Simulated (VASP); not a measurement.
**Geometry relaxation, with input and output: GaSb (part 1 of 2)**

- system: GaSb (F-43m, 2 atoms in the cell)
- method: Kohn-Sham DFT of a periodic cell, PBE with TS, VASP PAW PBE potentials, recommended, no spin polarisation (VASP 6.6.1)

The structure derives from an entry of the Crystallography Open Database.

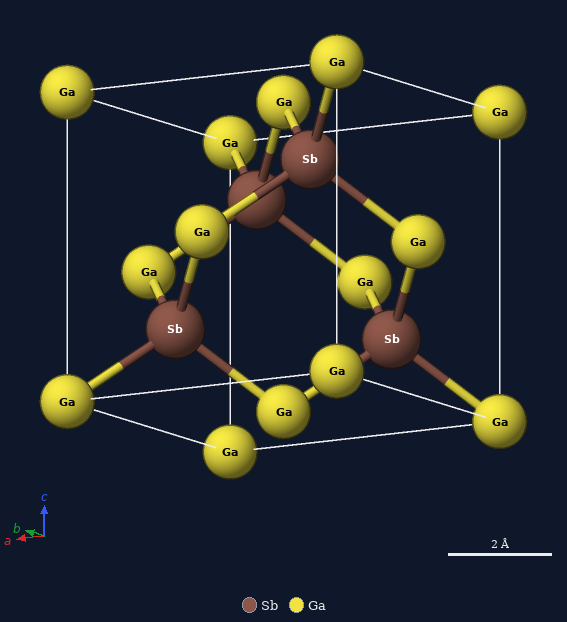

**Figure 1.** The input geometry (ball-and-stick view of the cell 4 times as large as that of the calculation, set on its symmetry axes, seen at an oblique angle).

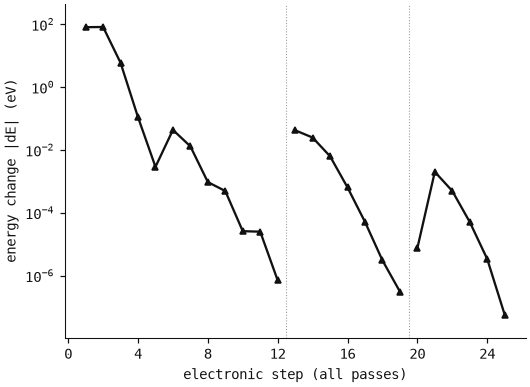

**Figure 2.** Convergence of the self-consistent field: energy change |dE| against the electronic step. Each stretch between dotted lines is the SCF of one geometry step of a relaxation. The 3 ionic steps take 6 to 12 electronic steps each. The density is held fixed in the first few steps, and dE rises again when its update begins.

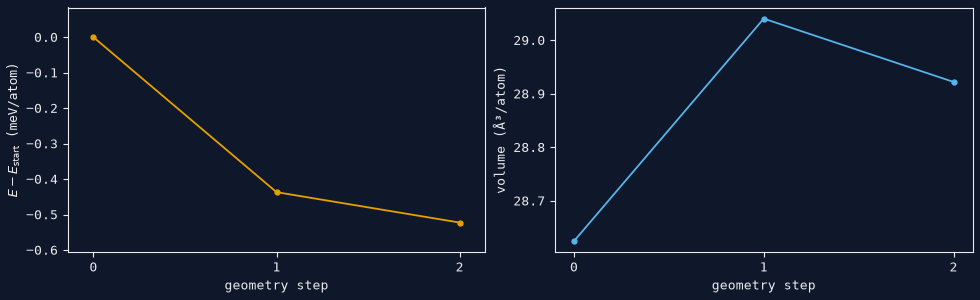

**Figure 3.** Progress of the relaxation, step by step (steps are counted from 0). After 2 geometry steps the energy has fallen by 0.5 meV per atom. All forces vanish by symmetry, so only the cell relaxes. The atoms keep their places relative to the cell (all moves are under 0.005 Å). The volume changes by +1.0 %, with a = b = c 6.118 → 6.139 Å (+0.3 %). Distances before and after: Sb1–Ga2 2.649 → 2.658 Å. The space group stays F-43m (No. 216). (Atoms are counted from 1 in the order of the input.)

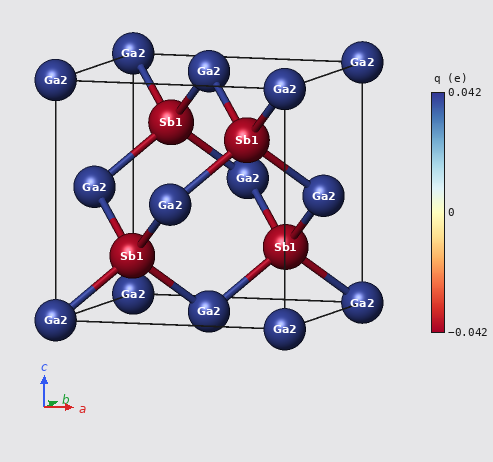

**Figure 4.** Hirshfeld charges, as the colour of each atom (ball-and-stick view of the cell 4 times as large as that of the calculation, set on its symmetry axes, seen slightly off an axis; atoms are numbered from 1 in the order of the input). By element: Sb −0.04 and Ga +0.04 e.

These pictures come from the run below.

INCAR
```
PREC = Accurate
ENCUT = 600
EDIFF = 1E-6
ISMEAR = -1
SIGMA = 0.05
LREAL = F
LASPH = T
NELM = 60
ALGO = Normal
ISIF = 3
LWAVE = F
LCHARG = F
GGA = PE
IVDW = 2
IBRION = 2
NSW = 60
EDIFFG = -0.02
```

KPOINTS
```
regular mesh
0
Gamma
  8 8 8
```

POSCAR
```
GaSb
1.0
    0.0000000000      3.0590000000      3.0590000000
    3.0590000000      0.0000000000      3.0590000000
    3.0590000000      3.0590000000      0.0000000000
Sb Ga
1 1
Direct
    0.7500000000      0.7500000000      0.7500000000
    0.0000000000      0.0000000000      0.0000000000
```

Run as:
```bash
cat potpaw_PBE.64/Sb/POTCAR potpaw_PBE.64/Ga_d/POTCAR > POTCAR
mpirun -np 1 vasp_std > vasp.out
```

OSZICAR
```
N       E                     dE             d eps       ncg     rms          rms(c)
DAV:   1     0.806230565970E+02    0.80623E+02   -0.94840E+03   754   0.187E+03
DAV:   2    -0.134436901597E+01   -0.81967E+02   -0.79389E+02   824   0.327E+02
DAV:   3    -0.728828926700E+01   -0.59439E+01   -0.58638E+01   944   0.755E+01
DAV:   4    -0.739810832113E+01   -0.10982E+00   -0.10978E+00   879   0.113E+01
DAV:   5    -0.740100873112E+01   -0.29004E-02   -0.29004E-02   976   0.155E+00    0.317E+00
DAV:   6    -0.735753994675E+01    0.43469E-01   -0.73374E-02  1099   0.485E+00    0.193E+00
DAV:   7    -0.734453146653E+01    0.13008E-01   -0.43313E-02   864   0.194E+00    0.340E-01
DAV:   8    -0.734548008911E+01   -0.94862E-03   -0.46986E-03   909   0.957E-01    0.776E-02
DAV:   9    -0.734597285355E+01   -0.49276E-03   -0.77137E-04   842   0.236E-01    0.368E-02
DAV:  10    -0.734599886763E+01   -0.26014E-04   -0.44018E-05   932   0.540E-02    0.995E-03
DAV:  11    -0.734602391645E+01   -0.25049E-04   -0.41567E-05   819   0.558E-02    0.452E-03
DAV:  12    -0.734602462491E+01   -0.70846E-06   -0.10696E-06   710   0.117E-02
   1 F= -.80406388E+01 E0= -.80403959E+01  d E =-.804064E+01
       N       E                     dE             d eps       ncg     rms          rms(c)
DAV:   1    -0.738827366067E+01   -0.42250E-01   -0.44632E-01   989   0.125E+01    0.102E+00
DAV:   2    -0.736346314159E+01    0.24811E-01   -0.47367E-02   959   0.437E+00    0.473E-01
DAV:   3    -0.735716556637E+01    0.62976E-02   -0.83869E-03   994   0.163E+00    0.100E-01
DAV:   4    -0.735652296111E+01    0.64261E-03   -0.82886E-04   884   0.463E-01    0.335E-02
DAV:   5    -0.735647157172E+01    0.51389E-04   -0.51618E-05   911   0.981E-02    0.105E-02
DAV:   6    -0.735646850827E+01    0.30634E-05   -0.11382E-05   889   0.646E-02    0.379E-03
DAV:   7    -0.735646881928E+01   -0.31101E-06   -0.12614E-06   547   0.181E-02
   2 F= -.80415126E+01 E0= -.80412608E+01  d E =-.873854E-03
       N       E                     dE             d eps       ncg     rms          rms(c)
DAV:   1    -0.735646103520E+01    0.74731E-05   -0.35374E-02   989   0.343E+00    0.290E-01
DAV:   2    -0.735444931031E+01    0.20117E-02   -0.40213E-03   964   0.131E+00    0.133E-01
DAV:   3    -0.735395435801E+01    0.49495E-03   -0.61460E-04  1002   0.437E-01    0.302E-02
DAV:   4    -0.735390321241E+01    0.51146E-04   -0.62781E-05   890   0.122E-01    0.970E-03
DAV:   5    -0.735389980893E+01    0.34035E-05   -0.40126E-06   802   0.276E-02    0.273E-03
DAV:   6    -0.735389975118E+01    0.57752E-07   -0.61045E-07   382   0.148E-02
   3 F= -.80416842E+01 E0= -.80414308E+01  d E =-.104539E-02
```

Parts of OUTCAR
```
PREC = Accurate
   ENCUT = 600
   EDIFF = 1E-6
   ISMEAR = -1
   LREAL = F
   LASPH = T
   NELM = 60
   ISIF = 3
   GGA = PE
   IVDW = 2
   IBRION = 2
   NSW = 60
   EDIFFG = -0.02
  IVDW =   2
  VDW_C6AU =    459.322   498.000 au
  VDW_ALPHA =   43.670  60.000 au
  VDW_R0AU =    4.271   4.195 au
  VDW_RADIUS =    50.000 A
  VDW_IDAMPF =  0
  VDW_S6 =     1.000
  VDW_SR =     0.940
  VDW_D =    20.000

 ion  position               nearest neighbor table
   1  0.750  0.750  0.750-   2 2.65   2 2.65   2 2.65   2 2.65
   2  0.000  0.000  0.000-   1 2.65   1 2.65   1 2.65   1 2.65

  LATTYP: Found a face centered cubic cell.
 ALAT       =     6.1180000000

  Lattice vectors:

 A1 = (   0.0000000000,   3.0590000000,   3.0590000000)
 A2 = (   3.0590000000,   0.0000000000,   3.0590000000)
 A3 = (   3.0590000000,   3.0590000000,   0.0000000000)

Analysis of symmetry for initial positions (statically):
=====================================================================
 Subroutine PRICEL returns:
 Original cell was already a primitive cell.

 Routine SETGRP: Setting up the symmetry group for a
 face centered cubic supercell.

 Subroutine GETGRP returns: Found 24 space group operations
 (whereof 24 operations were pure point group operations)
 out of a pool of 48 trial point group operations.

The static configuration has the point symmetry T_d .

Analysis of symmetry for dynamics (positions and initial velocities):
=====================================================================
 Subroutine PRICEL returns:
 Original cell was already a primitive cell.

 Routine SETGRP: Setting up the symmetry group for a
 face centered cubic supercell.

 Subroutine GETGRP returns: Found 24 space group operations
 (whereof 24 operations were pure point group operations)
 out of a pool of 48 trial point group operations.

The dynamic configuration has the point symmetry T_d .

 Subroutine INISYM returns: Found 24 space group operations
 (whereof 24 operations are pure point group operations),
 and found     1 'primitive' translations

----------------------------------------------------------------------------------------

                                     Primitive cell

  volume of cell :      57.2491

  direct lattice vectors                    reciprocal lattice vectors
     0.000000000  3.059000000  3.059000000    -0.163452109  0.163452109  0.163452109
     3.059000000  0.000000000  3.059000000     0.163452109 -0.163452109  0.163452109
     3.059000000  3.059000000  0.000000000     0.163452109  0.163452109 -0.163452109

  length of vectors
     4.326079287  4.326079287  4.326079287     0.283107357  0.283107357  0.283107357

  position of ions in fractional coordinates (direct lattice)
     0.750000000  0.750000000  0.750000000
     0.000000000  0.000000000  0.000000000

  ion indices of the primitive-cell ions
   primitive index   ion index
                 1           1
                 2           2

----------------------------------------------------------------------------------------

 KPOINTS: regular mesh

Automatic generation of k-mesh.
 Grid dimensions read from file:
 generate k-points for:    8    8    8

 Generating k-lattice:

  Cartesian coordinates                     Fractional coordinates (reciprocal lattice)
    -0.020431514  0.020431514  0.020431514     0.125000000  0.000000000  0.000000000
     0.020431514 -0.020431514  0.020431514     0.000000000  0.125000000  0.000000000
     0.020431514  0.020431514 -0.020431514     0.000000000  0.000000000  0.125000000

  Length of vectors
     0.035388420  0.035388420  0.035388420

  Shift w.r.t. Gamma in fractional coordinates (k-lattice)
     0.000000000  0.000000000  0.000000000

 Subroutine IBZKPT returns following result:
 ===========================================

 Found     29 irreducible k-points:

 Following reciprocal coordinates:
            Coordinates               Weight
  0.000000  0.000000  0.000000      1.000000
  0.125000  0.000000  0.000000      8.000000
  0.250000  0.000000  0.000000      8.000000
  0.375000  0.000000  0.000000      8.000000
  0.500000  0.000000  0.000000      4.000000
  0.125000  0.125000  0.000000      6.000000
  0.250000  0.125000  0.000000     24.000000
  0.375000  0.125000  0.000000     24.000000
  0.500000  0.125000  0.000000     24.000000
 -0.375000  0.125000  0.000000     24.000000
 -0.250000  0.125000  0.000000     24.000000
 -0.125000  0.125000  0.000000     12.000000
  0.250000  0.250000  0.000000      6.000000
  0.375000  0.250000  0.000000     24.000000
  0.500000  0.250000  0.000000     24.000000
 -0.375000  0.250000  0.000000     24.000000
 -0.250000  0.250000  0.000000     12.000000
  0.375000  0.375000  0.000000      6.000000
  0.500000  0.375000  0.000000     24.000000
 -0.375000  0.375000  0.000000     12.000000
  0.500000  0.500000  0.000000      3.000000
  0.375000  0.250000  0.125000     24.000000
  0.500000  0.250000  0.125000     48.000000
 -0.375000  0.250000  0.125000     24.000000
 [... further k-points ...]
   k-points           NKPTS =     29   k-points in BZ     NKDIM =     29   number of bands    NBANDS=     13
   number of dos      NEDOS =    301   number of ions     NIONS =      2
   total plane-waves  NPLWV =  46656
   dimension x,y,z NGX =    36 NGY =   36 NGZ =   36
   dimension x,y,z NGXF=    72 NGYF=   72 NGZF=   72
   ions per type =               1   1
   NGX,Y,Z   is equivalent  to a cutoff of  13.83, 13.83, 13.83 a.u.
   NGXF,Y,Z  is equivalent  to a cutoff of  27.67, 27.67, 27.67 a.u.
 SYSTEM =  unknown system
   PREC   = accura    normal or accurate (medium, high low for compatibility)
   ISTART =      0    job   : 0-new  1-cont  2-samecut
   ICHARG =      2    charge: 1-file 2-atom 10-const
   ISPIN  =      1    spin polarized calculation?
   LNONCOLLINEAR =      F non collinear calculations
   LSORBIT =      F    spin-orbit coupling
   LASPH  =      T    aspherical Exc in radial PAW
   ENCUT  =  600.0 eV  44.10 Ry    6.64 a.u.   8.64  8.64  8.64*2*pi/ulx,y,z
   NELM   =     60;   NELMIN=  2; NELMDL= -5     # of ELM steps
   EDIFF  = 0.1E-05   stopping-criterion for ELM
   LREAL  =      F    real-space projection
   EDIFFG = -.2E-01   stopping-criterion for IOM
   NSW    =     60    number of steps for IOM
   IBRION =      2    ionic relax: 0-MD 1-quasi-New 2-CG
   NFREE  =      1    steps in history (QN), initial steepest desc. (CG)
   ISIF   =      3    stress and relaxation
   ISYM   =      2    0-nonsym 1-usesym 2-fastsym
   POTIM  = 0.5000    time-step for ionic-motion
   TEBEG  =    0.0;   TEEND  =   0.0 temperature during run
   PSTRESS=    0.0 pullay stress
   NELECT =      18.0000    total number of electrons
   NUPDOWN=      -1.0000    fix difference up-down
   EMIN   =  10.00;   EMAX   =-10.00  energy-range for DOS
   EFERMI =   0.00;   METHOD = LEGACY
   ISMEAR =    -1;   SIGMA  =   0.05  broadening in eV -4-tet -1-fermi 0-gaus
   EFERMI_NEDOS =   21; number of points for ismear=-14 and -15
   IALGO  =     38    algorithm
   IMIX   =      4    mixing-type and parameters
     AMIX     =   0.40;   BMIX     =  1.00
     AMIX_MAG =   1.60;   BMIX_MAG =  1.00
  volume/ion in A,a.u.               =      28.62       193.17
  Fermi-wavevector in a.u.,A,eV,Ry     =   1.113208  2.103657 16.860766  1.239231
  Thomas-Fermi vector in A             =   2.249790
   LORBIT       =      0    0 simple, 1 ext, 2 COOP (PROOUT), +10 PAW based schemes
   GGA     = PE    functional components
   LHFCALC =     F    Hartree Fock is set to
   AEXX    =    0.0000 exact exchange contribution
   IVDW    =     2    specifies the selected vdW correction
   LEPSILON=     F    determine dielectric tensor
   LRPA    =     F    only Hartree local field effects (RPA)
 conjugate gradient relaxation of ions
 non-spin polarized calculation
  energy-cutoff  :      600.00
  volume of cell :       57.25
 maximum number of plane-waves:      1926
   NGX = 17   NGY = 17   NGZ = 17

--------------------------------------- Ionic step        1  -------------------------------------------

 number of electron      18.0000006 magnetization

 Free energy of the ion-electron system (eV)
  ---------------------------------------------------
  ext. energy  EPLUGINS =         0.00000000
  ---------------------------------------------------
  free energy    TOTEN  =        -7.34602462 eV

  energy without entropy =       -7.34553882  energy(sigma->0) =       -7.34578172

 E-fermi :   4.9382     XC(G=0):  -9.0884     alpha+bet :-10.0843

 val. band max:        4.9071962646   @ k =   0.0000   0.0000   0.0000
 cond. band min:       5.2741454058   @ k =   0.5000   0.0000   0.0000
 fundamental gap:      0.3669491412
 Fermi energy:         4.9381761012

 k-point     1 :       0.0000    0.0000    0.0000
  band No.  band energies     occupation
      1     -10.1647      2.00000
      2     -10.1647      2.00000
      3     -10.1647      2.00000
      4     -10.1150      2.00000
      5     -10.1150      2.00000
      6      -6.6053      2.00000
      7       4.8711      1.58544
      8       4.8711      1.58543
      9       4.8711      1.58543
     10       4.9072      1.30025
     11       7.6466      0.00000
     12       7.6466      0.00000
     13       7.6466      0.00000
```
